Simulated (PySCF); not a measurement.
# B3LYP/cc-pVTZ run of CO2 (SMILES O=C=O)

What is the vertical ionisation energy of CO2 at B3LYP/cc-pVTZ? 

The calculation is run with PySCF 2.14.0.

1 further run of the same task is left out (set aside as unsound or not needed).

**Experimental background.**

From NIST CCCBDB, for the gas: vertical ionisation energy 13.78 eV.

The results are compared with them further down.

### 1 The molecule

CO2 has 3 atoms, charge 0, and is taken as a singlet. As SMILES, `O=C=O`. The coordinates come from a PBE0-D4/def2-TZVP relaxation.

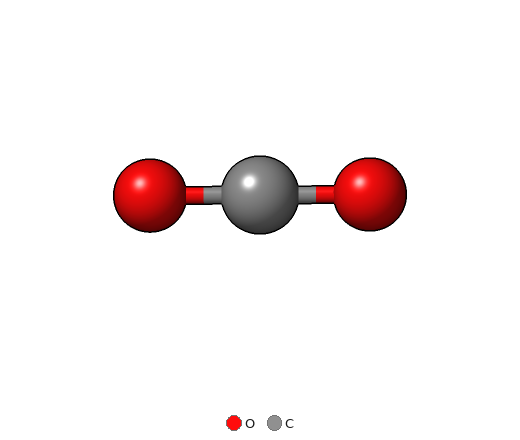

The structure, seen from a chosen angle (oxygen red, carbon grey).

### 2 A single-point energy at B3LYP/cc-pVTZ

Input file job.py:

```python
from pyscf import gto, dft

system = gto.Mole()
system.atom = '''
O      0.702260    -2.063392     0.166731
C      0.000227     0.000094     0.000132
O     -0.702506     2.063297    -0.166844
'''
system.spin = 0
system.unit = 'bohr'
system.max_memory = 1860
system.verbose = 3
system.charge = 0
system.basis = 'cc-pvtz'
system.build()

myscf = dft.RKS(system, xc='b3lyp')
myscf.grids.level = 5
myscf.conv_tol = 1e-10
myscf.kernel()
if not myscf.converged:
    myscf = myscf.newton().run(myscf.mo_coeff, myscf.mo_occ)

energy = myscf.e_tot
print('E(%s) = %.9f' % ('B3LYP', energy))
```

Run with:

```console
$ OMP_NUM_THREADS=1 python job.py
```

What it wrote:

```text
converged SCF energy = -188.660516389071
E(B3LYP) = -188.660516389
```

Wall time 7.8 s (1 thread of Arm Neoverse V1, shared host); peak memory 0.42 GiB.

### 3 The doublet cation

Input file calc.py:

```python
from pyscf import gto, dft

mol = gto.M(
    atom='''
O      0.702260    -2.063392     0.166731
C      0.000227     0.000094     0.000132
O     -0.702506     2.063297    -0.166844
''',
    charge=1,
    max_memory=1860,
    verbose=3,
    basis='cc-pvtz',
    spin=1,
    unit='bohr',
)

mf = dft.UKS(mol, xc='b3lyp')
mf.grids.level = 5
mf.conv_tol = 1e-10
mf.kernel()
if not mf.converged:
    mf = mf.newton().run(mf.mo_coeff, mf.mo_occ)

e_final = mf.e_tot
print('E = %.10f Eh' % e_final)
```

Run with:

```console
$ OMP_NUM_THREADS=1 python calc.py
```

What it wrote:

```text
WARN: HOMO -0.435535040602154 >= LUMO -0.435535040602155

converged SCF energy = -188.154070185493  <S^2> = 0.77693305  2S+1 = 2.0267541
E = -188.1540701855 Eh
```

Wall time 16 s (1 thread of Arm Neoverse V1, shared host); peak memory 0.44 GiB.

### 4 Outcome

At B3LYP/cc-pVTZ:

| quantity | value |
| --- | --- |
| singlet CO2: total energy | -188.66052 Eh |
| singlet CO2: dipole moment | 0.00 D |
| singlet CO2: HOMO energy | -10.35 eV |
| singlet CO2: LUMO energy | 0.81 eV |
| singlet CO2: HOMO–LUMO gap | 11.15 eV |
| doublet cation: total energy | -188.15407 Eh |
| doublet cation: HOMO energy (highest over α and β) | -20.21 eV |
| doublet cation: LUMO energy (lowest over α and β) | -17.22 eV |
| doublet cation: ⟨S²⟩ | 0.777 |
| vertical ionisation energy (to the doublet cation) | 13.781 eV |

The vertical ionisation energy comes to 13.78 eV (1330 kJ/mol). The negative HOMO energy of the first species, 10.35 eV, lies 3.43 eV below that difference. The measured vertical value is 13.78 eV (NIST CCCBDB): this level is within 0.01 eV. Mulliken charges (singlet CO2) run from -0.18 on O1 to +0.36 on C2. Mulliken charges (doublet cation) run from +0.24 on O1 to +0.53 on C2.
